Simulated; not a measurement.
# Vibrational spectrum of crystalline AlP

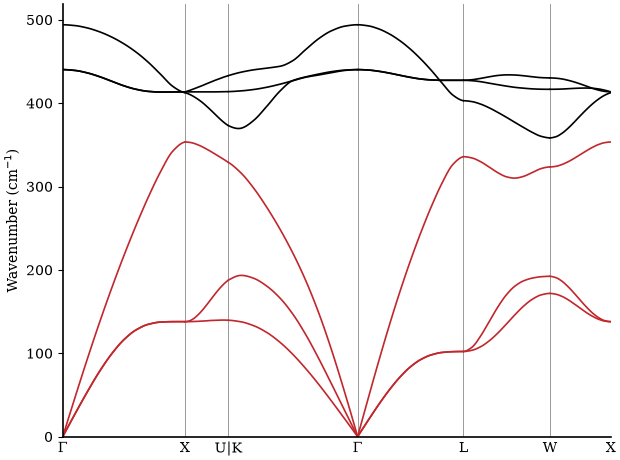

AlP (space group F4̄3m, No. 216), a = 5.434 Å. The plot shows phonons computed with LDA by density-functional perturbation theory on 4 × 4 × 4 wavevectors (a plane-wave cutoff of 420 eV and 8 × 8 × 8 k-points), at the computed lattice constants. Acoustic and optical branches have colours of their own.

The primitive cell holds two atoms, which makes six branches: three acoustic ones and three optical ones. The top of the dispersion is 494 cm⁻¹, reached at Γ. Along Γ–X, for example, the two lowest branches coincide: they are the transverse acoustic pair, which reaches 138 cm⁻¹ at X. The slopes of the acoustic branches next to Γ give speeds of sound towards X of 4.4 km/s for the two transverse waves and 7.6 km/s for the longitudinal one. The LO–TO splitting is included. It puts the highest mode at Γ, approached from X, at 494 cm⁻¹; without it all modes there would lie at 440 cm⁻¹ or below.

The run (DFPT phonons, LDA, AlP, 2 atoms, k-mesh 8×8×8, cutoff 420 eV, q-mesh 4×4×4) took 37 s on 4 threads of Arm Neoverse V1, shared host.
